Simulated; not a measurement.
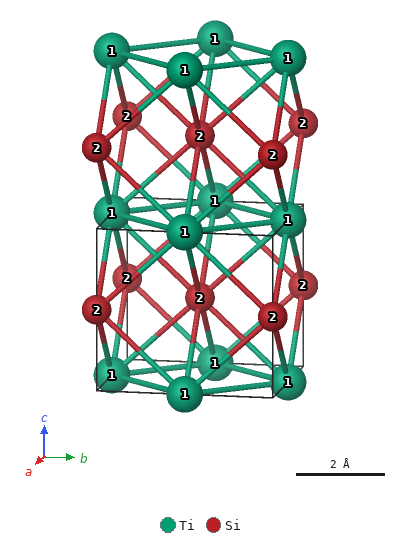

**Figure 1.** The structure (ball-and-stick view of the cell 2 times as large as that of the calculation, set on its symmetry axes, repeated 1 × 1 × 2, seen slightly off an axis; atoms are numbered from 1 in the order of the input).

Elastic-constant calculation of TiSi (part 1 of 2)

- system: TiSi (Cmmm, 2 atoms in the cell)
- method: DFT, LDA, PAW with the program's default frozen-core files, scalar-relativistic; elastic constants from stresses of strained cells, no spin polarisation

The structure derives from a Materials Project entry. It belongs to a series of runs on one base structure; here: ions clamped, PAW files. Figures and captions count atoms from 1; the log counts them from 0 in places.

### Log
```
Engine: dft, aarch64-unknown-linux-gnu
Pseudopotentials: kind: paw
Pseudopotential: Ti, paw, valence charge 12, recommended cutoff 420 eV (normal), Ti.paw
Pseudopotential: Si, paw, valence charge 4, recommended cutoff 420 eV (normal), Si.paw
Functional definition: SPW92
  exchange = slater_x
  correlation = pw_c
Crystal: 2 atoms, lattice volume = 27.522 Å³
Basis set: ecut = 420 eV, 547 PW (Γ)
Bands: 12, of which v1, the nominal top of the filled ones, is band 8 counted from 1 (7 counted from 0)
Symmetry: 8 space group operations
Space group: Cmmm (ITA 65), of the structure as read, at distance tolerance 3.0e-5 Å
k-points: 215 of 1152
Non-local potential: Ti, projectors of the file, l = 0: 3, l = 1: 2, l = 2: 3, l = 3: 1
Non-local potential: Si, projectors of the file, l = 0: 2, l = 1: 2, l = 2: 2
PAW form: soft (Blöchl's): semilocal exchange-correlation on the pseudo side does not see the compensation charge
PAW frozen core: Ti, regenerated for the run's functional, and the local potential with it (the file was generated under x = pbe(κ = 0.804, μ = 0.2195149727645171), c = pbe(β = 0.06672455060314922))
PAW frozen core: Si, regenerated for the run's functional, and the local potential with it (the file was generated under x = pbe(κ = 0.804, μ = 0.2195149727645171), c = pbe(β = 0.06672455060314922))
PAW one-centre angular grid: Ti, 590 points (default); XC on 64 Gauss nodes
PAW one-centre angular grid: Si, 110 points (default); XC on 64 Gauss nodes
Initial density: superposition of atomic densities (neutral atoms: chi_scale 0, normalization atom), corrected by the library's trained network
Initial wavefunctions: pseudopotential atomic-orbital guess
Functional: x = slater, c = lda
SCF iter   1: F=—  HF=-3060.236269 eV  |F-HF|=—  |Δ(HF+E_count)|=         —  Δρ=6.33e-3  dr2=6.68e-3  ethr=1.77e-3  ⟨swp⟩=5.0  Hψ=13941  notcnv=0
preconditioner: auto → none  [metal: Δε(μ)=0.004 eV  Ē_g=6.459 eV  σ=0.100 eV  W_gap=0.01  n_scr=6 (ndim 8)  ℏωp=20.0 eV  f_vac=0.000  D(μ)=0.98/eV (n_scr^D=6)  sad-step TF]
SCF iter   2: F=—  HF=-3060.234872 eV  |F-HF|=—  |Δ(HF+E_count)|=   1.40e-3  Δρ=3.57e-3  dr2=2.89e-3  ethr=4.18e-5  ⟨swp⟩=1.0  Hψ=4300  notcnv=0
SCF iter   3: F=—  HF=-3060.234188 eV  |F-HF|=—  |Δ(HF+E_count)|=   6.84e-4  Δρ=4.05e-4  dr2=2.46e-5  ethr=1.81e-5  ⟨swp⟩=2.1  Hψ=3197  notcnv=0
SCF iter   4: F=—  HF=-3060.234186 eV  |F-HF|=—  |Δ(HF+E_count)|=   2.29e-6  Δρ=8.13e-5  dr2=3.74e-6  ethr=1.54e-7  ⟨swp⟩=2.1  Hψ=3501  notcnv=0
SCF iter   5: F=—  HF=-3060.234181 eV  |F-HF|=—  |Δ(HF+E_count)|=   4.61e-6  Δρ=1.80e-5  dr2=4.20e-8  ethr=2.34e-8  ⟨swp⟩=2.1  Hψ=3393  notcnv=0
SCF iter   6: F=—  HF=-3060.234183 eV  |F-HF|=—  |Δ(HF+E_count)|=   1.70e-6  Δρ=1.72e-6  dr2=3.37e-10  ethr=2.63e-10  ⟨swp⟩=2.8  Hψ=4568  notcnv=0
SCF iter   7: F=—  HF=-3060.234183 eV  |F-HF|=—  |Δ(HF+E_count)|=  3.32e-11  Δρ=2.71e-7  dr2=1.09e-11  ethr=2.11e-12  ⟨swp⟩=2.0  Hψ=4338  notcnv=0
SCF iter   8: F=—  HF=-3060.234183 eV  |F-HF|=—  |Δ(HF+E_count)|=  2.73e-12  Δρ=3.29e-8  dr2=1.19e-13  ethr=6.82e-14 (applied; sched 1.00e-12)  ⟨swp⟩=2.9  Hψ=4488  notcnv=0
SCF iter   9: F=-3060.234183 eV  HF=-3060.234183 eV  |F-HF|=9.09e-13  |Δ(HF+E_count)|=  9.09e-13  Δρ=2.28e-9  dr2=4.12e-16  ethr=1.00e-12  ⟨swp⟩=3.2  Hψ=7010  notcnv=0
the search or the solves at the SCF's close seem to have found levels that the self-consistency loop had missed (the run counts 1). By its estimate they hold under 1e-12 electrons; where the run keeps them, the occupations were computed again with them
SCF 1 converged in 9 iterations: F = -3060.234183 eV  dr2 = 4.12e-16
  greatest PAW one-centre occupation: 0.999 electrons in one spin orbital (limit 2), on the Ti atom at site 0 (counted from 0), in its partial waves of l = 0
Crystal: 2 atoms, lattice volume = 27.440 Å³
Initial density: handed on by an earlier stage of this run
Initial wavefunctions: those handed on with the density
iter 1 solved again at ethr=1.24e-7 eV; its pass at ethr=3.10e-3 eV (dr2=1.99e-5 eV) is discarded
SCF iter   1: F=—  HF=-3060.234025 eV  |F-HF|=—  |Δ(HF+E_count)|=         —  Δρ=2.58e-4  dr2=2.11e-5  ethr=1.24e-7  ⟨swp⟩=2.1  Hψ=16541  notcnv=0
preconditioner: auto → none  [metal: Δε(μ)=0.005 eV  Ē_g=6.477 eV  σ=0.100 eV  W_gap=0.01  n_scr=6 (ndim 8)  ℏωp=20.0 eV  f_vac=0.000  D(μ)=0.98/eV (n_scr^D=6)]
SCF iter   2: F=—  HF=-3060.234020 eV  |F-HF|=—  |Δ(HF+E_count)|=   4.46e-6  Δρ=1.03e-4  dr2=9.96e-7  ethr=1.24e-7  ⟨swp⟩=2.0  Hψ=3338  notcnv=0
SCF iter   3: F=—  HF=-3060.234019 eV  |F-HF|=—  |Δ(HF+E_count)|=   1.65e-6  Δρ=3.41e-5  dr2=8.99e-8  ethr=6.22e-9  ⟨swp⟩=1.9  Hψ=3394  notcnv=0
SCF iter   4: F=—  HF=-3060.234019 eV  |F-HF|=—  |Δ(HF+E_count)|=   2.68e-8  Δρ=3.02e-6  dr2=1.34e-9  ethr=5.62e-10  ⟨swp⟩=2.2  Hψ=3417  notcnv=0
SCF iter   5: F=—  HF=-3060.234019 eV  |F-HF|=—  |Δ(HF+E_count)|=  2.07e-10  Δρ=3.42e-7  dr2=1.42e-11  ethr=8.35e-12  ⟨swp⟩=2.7  Hψ=4531  notcnv=0
SCF iter   6: F=—  HF=-3060.234019 eV  |F-HF|=—  |Δ(HF+E_count)|=  2.73e-12  Δρ=5.29e-8  dr2=4.34e-13  ethr=8.87e-14 (applied; sched 1.00e-12)  ⟨swp⟩=2.0  Hψ=4336  notcnv=0
SCF iter   7: F=-3060.234019 eV  HF=-3060.234019 eV  |F-HF|=0.00e0  |Δ(HF+E_count)|=    0.00e0  Δρ=4.95e-9  dr2=2.38e-15  ethr=1.00e-12  ⟨swp⟩=4.0  Hψ=7517  notcnv=0
SCF 2 converged in 7 iterations: F = -3060.234019 eV  dr2 = 2.38e-15
Crystal: 2 atoms, lattice volume = 27.605 Å³
iter 1 solved again at ethr=2.24e-10 eV; its pass at ethr=3.10e-3 eV (dr2=3.59e-8 eV) is discarded
SCF iter   1: F=—  HF=-3060.233985 eV  |F-HF|=—  |Δ(HF+E_count)|=         —  Δρ=7.48e-5  dr2=3.63e-8  ethr=2.24e-10  ⟨swp⟩=2.0  Hψ=16159  notcnv=0
preconditioner: auto → none  [metal: Δε(μ)=0.028 eV  Ē_g=6.442 eV  σ=0.100 eV  W_gap=0.07  n_scr=6 (ndim 8)  ℏωp=20.0 eV  f_vac=0.000  D(μ)=0.99/eV (n_scr^D=6)]
SCF iter   2: F=—  HF=-3060.233985 eV  |F-HF|=—  |Δ(HF+E_count)|=   5.80e-7  Δρ=3.74e-5  dr2=8.63e-9  ethr=2.24e-10  ⟨swp⟩=1.0  Hψ=2580  notcnv=0
SCF iter   3: F=—  HF=-3060.233985 eV  |F-HF|=—  |Δ(HF+E_count)|=   1.94e-7  Δρ=8.92e-7  dr2=7.87e-11  ethr=5.39e-11  ⟨swp⟩=1.0  Hψ=2580  notcnv=0
SCF iter   4: F=—  HF=-3060.233985 eV  |F-HF|=—  |Δ(HF+E_count)|=  6.46e-11  Δρ=1.34e-7  dr2=7.07e-13  ethr=4.92e-13 (applied; sched 1.00e-12)  ⟨swp⟩=2.0  Hψ=3486  notcnv=0
SCF iter   5: F=-3060.233985 eV  HF=-3060.233985 eV  |F-HF|=0.00e0  |Δ(HF+E_count)|=  1.82e-12  Δρ=1.98e-8  dr2=2.16e-14  ethr=1.00e-12  ⟨swp⟩=4.0  Hψ=7822  notcnv=0
SCF 3 converged in 5 iterations: F = -3060.233985 eV  dr2 = 2.16e-14
iter 1 solved again at ethr=4.05e-7 eV; its pass at ethr=3.10e-3 eV (dr2=6.48e-5 eV) is discarded
SCF iter   1: F=—  HF=-3060.234082 eV  |F-HF|=—  |Δ(HF+E_count)|=         —  Δρ=4.12e-4  dr2=6.65e-5  ethr=4.05e-7  ⟨swp⟩=2.0  Hψ=16422  notcnv=0
preconditioner: auto → none  [metal: Δε(μ)=0.024 eV  Ē_g=6.475 eV  σ=0.100 eV  W_gap=0.06  n_scr=6 (ndim 8)  ℏωp=20.0 eV  f_vac=0.000  D(μ)=0.98/eV (n_scr^D=6)]
SCF iter   2: F=—  HF=-3060.234069 eV  |F-HF|=—  |Δ(HF+E_count)|=   1.37e-5  Δρ=1.45e-4  dr2=3.17e-6  ethr=4.05e-7  ⟨swp⟩=2.2  Hψ=3250  notcnv=0
SCF iter   3: F=—  HF=-3060.234069 eV  |F-HF|=—  |Δ(HF+E_count)|=   3.98e-7  Δρ=4.27e-5  dr2=2.03e-7  ethr=1.98e-8  ⟨swp⟩=1.8  Hψ=3082  notcnv=0
SCF iter   4: F=—  HF=-3060.234068 eV  |F-HF|=—  |Δ(HF+E_count)|=   6.62e-7  Δρ=5.49e-6  dr2=3.87e-9  ethr=1.27e-9  ⟨swp⟩=2.0  Hψ=3335  notcnv=0
SCF iter   5: F=—  HF=-3060.234068 eV  |F-HF|=—  |Δ(HF+E_count)|=  5.80e-10  Δρ=6.83e-7  dr2=6.04e-11  ethr=2.42e-11  ⟨swp⟩=2.9  Hψ=4549  notcnv=0
SCF iter   6: F=—  HF=-3060.234068 eV  |F-HF|=—  |Δ(HF+E_count)|=  1.41e-11  Δρ=8.95e-8  dr2=1.67e-12  ethr=3.78e-13 (applied; sched 1.00e-12)  ⟨swp⟩=2.5  Hψ=4390  notcnv=0
SCF iter   7: F=-3060.234068 eV  HF=-3060.234068 eV  |F-HF|=0.00e0  |Δ(HF+E_count)|=  4.55e-13  Δρ=1.01e-8  dr2=9.58e-15  ethr=1.00e-12  ⟨swp⟩=4.0  Hψ=8033  notcnv=0
SCF 4 converged in 7 iterations: F = -3060.234068 eV  dr2 = 9.58e-15
Basis set: ecut = 420 eV, 551 PW (Γ)
iter 1 solved again at ethr=2.55e-10 eV; its pass at ethr=3.10e-3 eV (dr2=4.09e-8 eV) is discarded
SCF iter   1: F=—  HF=-3060.234032 eV  |F-HF|=—  |Δ(HF+E_count)|=         —  Δρ=8.19e-5  dr2=4.08e-8  ethr=2.55e-10  ⟨swp⟩=2.0  Hψ=16139  notcnv=0
preconditioner: auto → none  [metal: Δε(μ)=0.029 eV  Ē_g=6.443 eV  σ=0.100 eV  W_gap=0.07  n_scr=6 (ndim 8)  ℏωp=20.0 eV  f_vac=0.000  D(μ)=0.99/eV (n_scr^D=6)]
SCF iter   2: F=—  HF=-3060.234033 eV  |F-HF|=—  |Δ(HF+E_count)|=   7.00e-7  Δρ=4.09e-5  dr2=9.89e-9  ethr=2.55e-10  ⟨swp⟩=1.0  Hψ=2580  notcnv=0
SCF iter   3: F=—  HF=-3060.234033 eV  |F-HF|=—  |Δ(HF+E_count)|=   2.33e-7  Δρ=7.94e-7  dr2=7.03e-11  ethr=6.18e-11  ⟨swp⟩=1.0  Hψ=2580  notcnv=0
SCF iter   4: F=—  HF=-3060.234033 eV  |F-HF|=—  |Δ(HF+E_count)|=  3.87e-11  Δρ=8.02e-8  dr2=5.28e-13  ethr=4.39e-13 (applied; sched 1.00e-12)  ⟨swp⟩=2.7  Hψ=4368  notcnv=0
SCF iter   5: F=-3060.234033 eV  HF=-3060.234033 eV  |F-HF|=9.09e-13  |Δ(HF+E_count)|=  9.09e-13  Δρ=7.62e-9  dr2=3.93e-15  ethr=1.00e-12  ⟨swp⟩=4.0  Hψ=7659  notcnv=0
SCF 5 converged in 5 iterations: F = -3060.234033 eV  dr2 = 3.93e-15
Basis set: ecut = 420 eV, 543 PW (Γ)
iter 1 solved again at ethr=3.33e-8 eV; its pass at ethr=3.10e-3 eV (dr2=5.32e-6 eV) is discarded
SCF iter   1: F=—  HF=-3060.233974 eV  |F-HF|=—  |Δ(HF+E_count)|=         —  Δρ=2.11e-4  dr2=8.64e-6  ethr=3.33e-8  ⟨swp⟩=2.0  Hψ=16712  notcnv=0
preconditioner: auto → none  [metal: Δε(μ)=0.028 eV  Ē_g=6.474 eV  σ=0.100 eV  W_gap=0.07  n_scr=6 (ndim 8)  ℏωp=20.0 eV  f_vac=0.000  D(μ)=0.98/eV (n_scr^D=6)]
SCF iter   2: F=—  HF=-3060.233972 eV  |F-HF|=—  |Δ(HF+E_count)|=   1.27e-6  Δρ=8.63e-5  dr2=9.53e-7  ethr=3.33e-8  ⟨swp⟩=2.6  Hψ=3519  notcnv=0
SCF iter   3: F=—  HF=-3060.233971 eV  |F-HF|=—  |Δ(HF+E_count)|=   1.61e-6  Δρ=1.64e-5  dr2=3.42e-8  ethr=5.96e-9  ⟨swp⟩=2.4  Hψ=3248  notcnv=0
SCF iter   4: F=—  HF=-3060.233971 eV  |F-HF|=—  |Δ(HF+E_count)|=   4.93e-9  Δρ=2.02e-6  dr2=5.56e-10  ethr=2.14e-10  ⟨swp⟩=2.0  Hψ=3478  notcnv=0
SCF iter   5: F=—  HF=-3060.233971 eV  |F-HF|=—  |Δ(HF+E_count)|=  4.73e-11  Δρ=4.59e-7  dr2=3.68e-11  ethr=3.47e-12  ⟨swp⟩=2.0  Hψ=4381  notcnv=0
SCF iter   6: F=—  HF=-3060.233971 eV  |F-HF|=—  |Δ(HF+E_count)|=  5.00e-12  Δρ=3.88e-8  dr2=1.69e-13  ethr=2.30e-13 (applied; sched 1.00e-12)  ⟨swp⟩=2.6  Hψ=3819  notcnv=0
SCF iter   7: F=-3060.233971 eV  HF=-3060.233971 eV  |F-HF|=4.55e-13  |Δ(HF+E_count)|=  1.36e-12  Δρ=5.67e-9  dr2=3.39e-15  ethr=1.00e-12  ⟨swp⟩=3.8  Hψ=7325  notcnv=0
SCF 6 converged in 7 iterations: F = -3060.233971 eV  dr2 = 3.39e-15
iter 1 solved again at ethr=2.62e-10 eV; its pass at ethr=3.10e-3 eV (dr2=4.19e-8 eV) is discarded
SCF iter   1: F=—  HF=-3060.233952 eV  |F-HF|=—  |Δ(HF+E_count)|=         —  Δρ=7.37e-5  dr2=4.25e-8  ethr=2.62e-10  ⟨swp⟩=1.9  Hψ=16057  notcnv=0
preconditioner: auto → none  [metal: Δε(μ)=0.008 eV  Ē_g=6.445 eV  σ=0.100 eV  W_gap=0.02  n_scr=6 (ndim 8)  ℏωp=20.0 eV  f_vac=0.000  D(μ)=0.99/eV (n_scr^D=6)]
SCF iter   2: F=—  HF=-3060.233953 eV  |F-HF|=—  |Δ(HF+E_count)|=   5.64e-7  Δρ=3.67e-5  dr2=8.45e-9  ethr=2.62e-10  ⟨swp⟩=1.0  Hψ=2580  notcnv=0
SCF iter   3: F=—  HF=-3060.233953 eV  |F-HF|=—  |Δ(HF+E_count)|=   1.86e-7  Δρ=4.96e-6  dr2=4.54e-10  ethr=5.28e-11  ⟨swp⟩=1.0  Hψ=2580  notcnv=0
SCF iter   4: F=—  HF=-3060.233953 eV  |F-HF|=—  |Δ(HF+E_count)|=   3.24e-9  Δρ=2.15e-7  dr2=7.86e-13  ethr=2.84e-12  ⟨swp⟩=2.1  Hψ=3494  notcnv=0
SCF iter   5: F=-3060.233953 eV  HF=-3060.233953 eV  |F-HF|=9.09e-13  |Δ(HF+E_count)|=  7.28e-12  Δρ=1.81e-8  dr2=2.30e-14  ethr=1.00e-12  ⟨swp⟩=4.0  Hψ=8044  notcnv=0
SCF 7 converged in 5 iterations: F = -3060.233953 eV  dr2 = 2.30e-14
Basis set: ecut = 420 eV, 549 PW (Γ)
Symmetry: 4 space group operations
k-points: 320 of 1152
iter 1 solved again at ethr=1.21e-7 eV; its pass at ethr=3.10e-3 eV (dr2=1.94e-5 eV) is discarded
SCF iter   1: F=—  HF=-3060.234174 eV  |F-HF|=—  |Δ(HF+E_count)|=         —  Δρ=2.99e-4  dr2=2.10e-5  ethr=1.21e-7  ⟨swp⟩=2.1  Hψ=24023  notcnv=0
preconditioner: auto → none  [metal: Δε(μ)=0.006 eV  Ē_g=6.460 eV  σ=0.100 eV  W_gap=0.02  n_scr=6 (ndim 8)  ℏωp=20.0 eV  f_vac=0.000  D(μ)=0.98/eV (n_scr^D=6)]
SCF iter   2: F=—  HF=-3060.234170 eV  |F-HF|=—  |Δ(HF+E_count)|=   4.21e-6  Δρ=1.20e-4  dr2=3.06e-6  ethr=1.21e-7  ⟨swp⟩=1.0  Hψ=3847  notcnv=0
SCF iter   3: F=—  HF=-3060.234167 eV  |F-HF|=—  |Δ(HF+E_count)|=   2.80e-6  Δρ=8.76e-6  dr2=8.55e-9  ethr=1.91e-8  ⟨swp⟩=1.8  Hψ=4334  notcnv=0
SCF iter   4: F=—  HF=-3060.234167 eV  |F-HF|=—  |Δ(HF+E_count)|=   5.65e-7  Δρ=1.70e-6  dr2=2.78e-10  ethr=5.34e-11  ⟨swp⟩=1.9  Hψ=4694  notcnv=0
SCF iter   5: F=—  HF=-3060.234167 eV  |F-HF|=—  |Δ(HF+E_count)|=  5.14e-11  Δρ=1.11e-7  dr2=2.18e-12  ethr=1.74e-12  ⟨swp⟩=1.3  Hψ=4036  notcnv=0
SCF iter   6: F=—  HF=-3060.234167 eV  |F-HF|=—  |Δ(HF+E_count)|=  1.36e-12  Δρ=2.14e-8  dr2=1.82e-13  ethr=1.00e-12  ⟨swp⟩=4.6  Hψ=13286  notcnv=0
SCF iter   7: F=-3060.234167 eV  HF=-3060.234167 eV  |F-HF|=9.09e-13  |Δ(HF+E_count)|=  9.09e-13  Δρ=3.48e-9  dr2=8.82e-16  ethr=1.00e-12  ⟨swp⟩=4.0  Hψ=11386  notcnv=0
SCF 8 converged in 7 iterations: F = -3060.234167 eV  dr2 = 8.82e-16
iter 1 solved again at ethr=8.37e-11 eV; its pass at ethr=3.10e-3 eV (dr2=1.34e-8 eV) is discarded
```

Time and hardware: the LDA elastic-constant run behind this (2 atoms in its input) took 39 s (wall time) on 2 threads of Arm Neoverse V1, with a peak memory of 0.42 GiB. Command: `dft run input.yaml --threads 2 --pin off --max-ram 6144MiB --backend cpu --events-out ev --progress --plain --runs-dir out`. The host was shared, and the program was a development build.
